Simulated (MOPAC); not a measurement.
# C4H6O (vinyl ether) at RM1

Aim: the adiabatic ionisation energy of C4H6O (vinyl ether) at RM1, from 2 runs. 

The results are computed with MOPAC 23.2.5.

5 further runs of the same task are left out: 5 set aside as unsound or not needed.

**The experiment to reproduce.**

From CRC Handbook of Chemistry and Physics, for the gas at 298.15 K: heat of formation -3.3 kcal/mol.

The results are compared with them further down.

### Step 1. The structure to begin with

C4H6O has 11 atoms, charge 0, and is taken as a singlet. SMILES: `C=COC=C`. All atoms were displaced at random from a relaxed shape. The run starts from this shape.

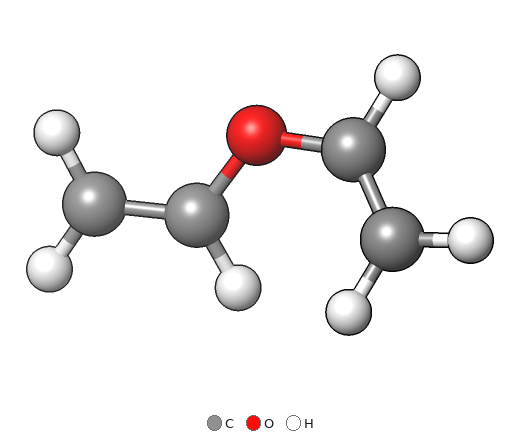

The structure, seen from a chosen angle (carbon grey, oxygen red, hydrogen white).

### Step 2. A structure relaxation at RM1

job.mop reads:

```
GNORM=0.01 DISP BONDS MULLIK EF CYCLES=300 RM1 THREADS=1 AUX(PRECISION=6)
C4H6O, RM1

C     -0.663176     1.424423     1.162131
C     -0.974760     0.127787     1.071749
O     -0.391091    -0.783035     0.258245
C      0.351301    -0.428528    -0.801366
C      1.184551    -1.283325    -1.382744
H      0.121198     1.893384     0.572181
H     -1.186084     2.049547     1.873847
H     -1.731196    -0.320648     1.699915
H      0.195772     0.584540    -1.163103
H      1.302170    -2.263665    -1.027056
H      1.727123    -0.978626    -2.269454
```

The run is started by

```bash
$ mopac job.mop
```

job.out:

```text
MOPAC v23.2.5
RM1 CALCULATION RESULTS
[...]
 *  GNORM      - EXIT WHEN GRADIENT NORM DROPS BELOW 0.010
[...]
           Empirical Formula: C4 H6 O  =    11 atoms
      MOLECULAR POINT GROUP   :   C1
[...]
 CYCLE:     1 TIME:   0.004 TIME LEFT:  2.00D  GRAD.:    96.768 HEAT:  1.368255
[...]
 CYCLE:    75 TIME:   0.004 TIME LEFT:  2.00D  GRAD.:     0.032 HEAT: -2.821189
[...]
     SCF FIELD WAS ACHIEVED
[...]
                              SUM =         -2.82119 KCAL/MOL = FINAL HEAT OF FORMATION
          TOTAL ENERGY            =       -901.17696 EV
          ELECTRONIC ENERGY       =      -2979.94604 EV
          CORE-CORE REPULSION     =       2078.76908 EV
          COSMO AREA              =        117.35 SQUARE ANGSTROMS
          COSMO VOLUME            =        101.68 CUBIC ANGSTROMS
          GRADIENT NORM           =          0.03226          =       0.00973 PER ATOM
          IONIZATION POTENTIAL    =          9.307528 EV
          HOMO LUMO ENERGIES (EV) =         -9.308  1.092
          NO. OF FILLED LEVELS    =         14
          MOLECULAR WEIGHT        =         70.0908         POINT GROUP:  C1
[...]
                             CARTESIAN COORDINATES
   1    C       -0.517391978     1.360228098     1.163065820
   2    C       -0.980251347     0.117640453     1.056330057
   3    O       -0.528478028    -0.842589192     0.197489366
   4    C        0.206095395    -0.408093866    -0.885158314
   5    C        1.233571108    -1.167163138    -1.260207722
   6    H        0.280147610     1.790232528     0.569286673
   7    H       -0.919142857     2.055365949     1.891424713
   8    H       -1.763074491    -0.336274922     1.673947729
   9    H       -0.147878925     0.486266650    -1.410955376
  10    H        1.564453377    -2.051018935    -0.724633462
  11    H        1.809596702    -0.957670038    -2.154423457
           Empirical Formula: C4 H6 O  =    11 atoms
[...]
              NET ATOMIC CHARGES AND DIPOLE CONTRIBUTIONS
  ATOM NO.   TYPE          CHARGE      No. of ELECS.   s-Pop       p-Pop
    1          C          -0.319318        4.3193     1.18583     3.13349
    2          C           0.058251        3.9417     1.19083     2.75092
    3          O          -0.208203        6.2082     1.85466     4.35354
    4          C           0.009543        3.9905     1.19238     2.79808
    5          C          -0.232474        4.2325     1.18758     3.04489
    6          H           0.114168        0.8858     0.88583
    7          H           0.112616        0.8874     0.88738
    8          H           0.130866        0.8691     0.86913
    9          H           0.116134        0.8839     0.88387
   10          H           0.114574        0.8854     0.88543
   11          H           0.103843        0.8962     0.89616
 DIPOLE           X         Y         Z       TOTAL
 POINT-CHG.    -0.091     0.621    -0.192     0.656
 HYBRID         0.057     0.294    -0.086     0.311
 SUM           -0.034     0.915    -0.278     0.957
[...]
 * JOB ENDED NORMALLY *
[...]
```

Wall time 0.16 s (1 thread of Arm Neoverse V1, shared host).

The path in brief:

```
step  energy from the first frame kept (eV)  largest force (eV/Å)
   0                                 0.0000                2.7257
   3                                -0.1378                0.8642
   6                                -0.1579                0.4179
   9                                -0.1640                0.2928
  12                                -0.1656                0.2011
  15                                -0.1675                0.0655
  18                                -0.1681                0.0330
  21                                -0.1687                0.0395
  24                                -0.1699                0.0611
  27                                -0.1714                0.0785
  30                                -0.1764                0.1877
  33                                -0.1774                0.0270
  36                                -0.1776                0.0236
  39                                -0.1777                0.0145
  42                                -0.1779                0.0347
  45                                -0.1780                0.0133
  48                                -0.1781                0.0123
  51                                -0.1780                0.0161
  54                                -0.1795                0.0913
  57                                -0.1798                0.0702
  60                                -0.1811                0.0534
  63                                -0.1817                0.0030
  66                                -0.1817                0.0014
  69                                -0.1817                0.0014
  72                                -0.1817                0.0006
  74                                -0.1817                0.0009
```

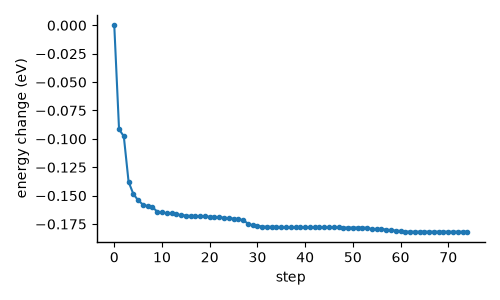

Energy along the run.

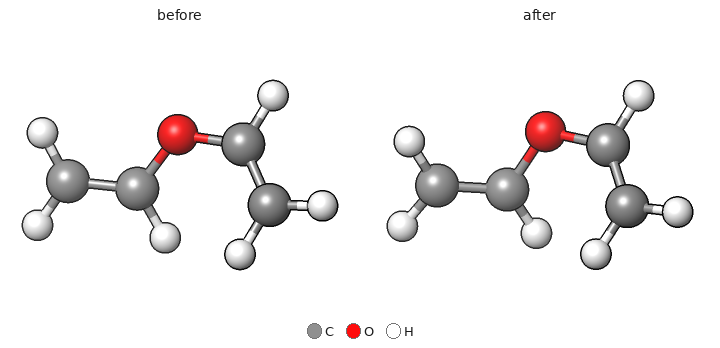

Before and after, at one scale.

After the run. Bond lengths: C1–C2 1.330 Å, C2–O3 1.365 Å, O3–C4 1.379 Å, C4–C5 1.331 Å, C1–H6 1.083 Å, C1–H7 1.084 Å, C2–H8 1.096 Å, C4–H9 1.096 Å, C5–H10 1.085 Å, C5–H11 1.084 Å. Some angles: C1–C2–O3 126.3°, C2–O3–C4 116.7°, O3–C4–C5 116.9°, C1–C2–H8 126.2°, O3–C2–H8 107.4°, C2–C1–H6 125.7°, C2–C1–H7 121.6°, O3–C4–H9 117.5°, C5–C4–H9 125.4°, C4–C5–H10 124.1°.

### Step 3. The doublet cation: a geometry optimisation at RM1

run.mop reads:

```
RM1 DISP GNORM=0.05 CHARGE=1 CYCLES=300 DOUBLET AUX(PRECISION=9) THREADS=1
RM1 optimise

C     -0.517392 +1     1.360228 +1     1.163066 +1
C     -0.980251 +1     0.117640 +1     1.056330 +1
O     -0.528478 +1    -0.842589 +1     0.197489 +1
C      0.206095 +1    -0.408094 +1    -0.885158 +1
C      1.233571 +1    -1.167163 +1    -1.260208 +1
H      0.280148 +1     1.790233 +1     0.569287 +1
H     -0.919143 +1     2.055366 +1     1.891425 +1
H     -1.763074 +1    -0.336275 +1     1.673948 +1
H     -0.147879 +1     0.486267 +1    -1.410955 +1
H      1.564453 +1    -2.051019 +1    -0.724633 +1
H      1.809597 +1    -0.957670 +1    -2.154423 +1
```

The run is started by

```bash
$ mopac run.mop
```

run.out:

```text
MOPAC v23.2.5
RM1 CALCULATION RESULTS
[...]
 *  GNORM      - EXIT WHEN GRADIENT NORM DROPS BELOW 0.050
[...]
           Empirical Formula: C4 H6 O  =    11 atoms
      MOLECULAR POINT GROUP   :   C1
[...]
 CYCLE:     1 TIME:   0.004 TIME LEFT:  2.00D  GRAD.:   143.239 HEAT:  201.2723
[...]
 CYCLE:    70 TIME:   0.004 TIME LEFT:  2.00D  GRAD.:     0.048 HEAT:  193.5132
[...]
     SCF FIELD WAS ACHIEVED
[...]
                              SUM =        193.51316 KCAL/MOL = FINAL HEAT OF FORMATION
          TOTAL ENERGY            =       -892.66310 EV
          ELECTRONIC ENERGY       =      -2953.63510 EV
          CORE-CORE REPULSION     =       2060.97200 EV
          COSMO AREA              =        118.00 SQUARE ANGSTROMS
          COSMO VOLUME            =        101.70 CUBIC ANGSTROMS
          GRADIENT NORM           =          0.04768          =       0.01438 PER ATOM
          IONIZATION POTENTIAL    =         15.386546 EV
          ALPHA SOMO LUMO (EV)    =        -15.526 -5.626
          BETA  SOMO LUMO (EV)    =        -15.387 -7.769
          NO. OF ALPHA ELECTRONS  =         14
          NO. OF BETA  ELECTRONS  =         13
          MOLECULAR WEIGHT        =         70.0908         POINT GROUP:  Cs
[...]
                             CARTESIAN COORDINATES
   1    C       -0.828179891     1.462009850     1.103812217
   2    C       -0.902135762     0.111063622     1.123900340
   3    O       -0.274158840    -0.744405024     0.277328732
   4    C        0.508934514    -0.335801867    -0.709494339
   5    C        1.057139158    -1.377099857    -1.462222352
   6    H       -0.256556807     2.073518160     0.409887590
   7    H       -1.378663853     2.055475888     1.837154083
   8    H       -1.479903985    -0.513692351     1.826515896
   9    H        0.707090296     0.729827086    -0.914708476
  10    H        0.867462299    -2.433979744    -1.265305182
  11    H        1.718246222    -1.168929736    -2.304738557
           Empirical Formula: C4 H6 O  =    11 atoms
[...]
              NET ATOMIC CHARGES AND DIPOLE CONTRIBUTIONS
  ATOM NO.   TYPE          CHARGE      No. of ELECS.   s-Pop       p-Pop
    1          C          -0.097222        4.0972     1.21063     2.88659
    2          C          -0.016020        4.0160     1.22068     2.79534
    3          O           0.019180        5.9808     1.83617     4.14465
    4          C           0.049344        3.9507     1.23126     2.71940
    5          C           0.013964        3.9860     1.23281     2.75322
    6          H           0.138399        0.8616     0.86160
    7          H           0.170615        0.8294     0.82939
    8          H           0.211500        0.7885     0.78850
    9          H           0.184460        0.8155     0.81554
   10          H           0.162946        0.8371     0.83705
   11          H           0.162834        0.8372     0.83717
 DIPOLE           X         Y         Z       TOTAL
 POINT-CHG.     0.891     0.317    -1.134     1.477
 HYBRID         0.089     0.297    -0.098     0.325
 SUM            0.981     0.614    -1.232     1.690
[...]
                    (S**2)  =    0.905263
[...]
 * JOB ENDED NORMALLY *
[...]
```

Wall time 0.22 s (1 thread of Arm Neoverse V1, shared host).

The path in brief:

```
step  energy from the first frame kept (eV)  largest force (eV/Å)
   0                                 0.0000                4.5628
   3                                -0.2125                0.8028
   6                                -0.2334                0.4665
   9                                -0.2389                0.3880
  12                                -0.2451                0.4281
  15                                -0.2520                0.1802
  18                                -0.2555                0.0713
  21                                -0.2568                0.0396
  24                                -0.2580                0.0521
  27                                -0.2591                0.0501
  30                                -0.2649                0.1496
  33                                -0.2712                0.0673
  36                                -0.2805                0.1797
  39                                -0.2951                0.2137
  42                                -0.3032                0.1404
  45                                -0.3140                0.3572
  48                                -0.3262                0.0960
  51                                -0.3319                0.0753
  54                                -0.3346                0.1086
  57                                -0.3362                0.0449
  60                                -0.3364                0.0262
  63                                -0.3365                0.0109
  66                                -0.3365                0.0033
  69                                -0.3365                0.0011
```

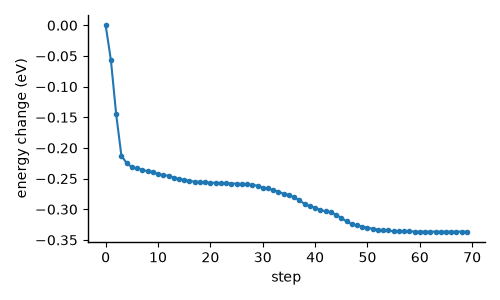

Energy along the run.

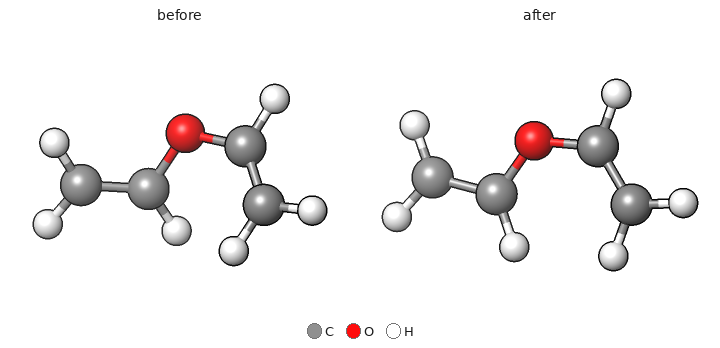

Before and after, at one scale.

After the run. Bond lengths: C1–C2 1.353 Å, C2–O3 1.358 Å, O3–C4 1.324 Å, C4–C5 1.397 Å, C1–H6 1.087 Å, C1–H7 1.092 Å, C2–H8 1.104 Å, C4–H9 1.103 Å, C5–H10 1.092 Å, C5–H11 1.091 Å. Some angles: C1–C2–O3 126.5°, C2–O3–C4 122.9°, O3–C4–C5 113.8°, C1–C2–H8 127.1°, O3–C2–H8 106.4°, C2–C1–H6 126.8°, C2–C1–H7 120.3°, O3–C4–H9 122.9°, C5–C4–H9 123.3°, C4–C5–H10 123.8°.

### Step 4. What came out

Level: RM1.

| quantity | value |
| --- | --- |
| run 1, RM1: total energy at the end | -33.11764 Eh |
| run 1, RM1: dipole moment | 0.96 D |
| run 1, RM1: HOMO energy | -9.31 eV |
| run 1, RM1: LUMO energy | 1.09 eV |
| run 1, RM1: HOMO–LUMO gap | 10.40 eV |
| run 1, RM1: heat of formation | -2.8 kcal/mol |
| doublet cation: total energy at the end | -32.80476 Eh |
| doublet cation: HOMO energy (over α and β) | -15.39 eV |
| doublet cation: LUMO energy (over α and β) | -7.77 eV |
| doublet cation: heat of formation | 193.5 kcal/mol |
| doublet cation: ⟨S²⟩ | 0.905 |
| adiabatic ionisation energy (to the doublet cation, no zero-point term) | 8.514 eV |

**Reading.** The adiabatic ionisation energy (to the doublet cation, no zero-point term) is 8.51 eV (196 kcal/mol). The optimisation (run 1, RM1) took 74 steps and changed the energy by -0.182 eV. The measured heat of formation at 298 K is -3.3 kcal/mol (CRC Handbook of Chemistry and Physics); the method is off by +0.4 kcal/mol. ⟨S²⟩ (doublet cation) is 0.91 where a pure doublet has 0.75: the reference is spin-contaminated. The optimisation (doublet cation) took 69 steps and changed the energy by -0.336 eV.
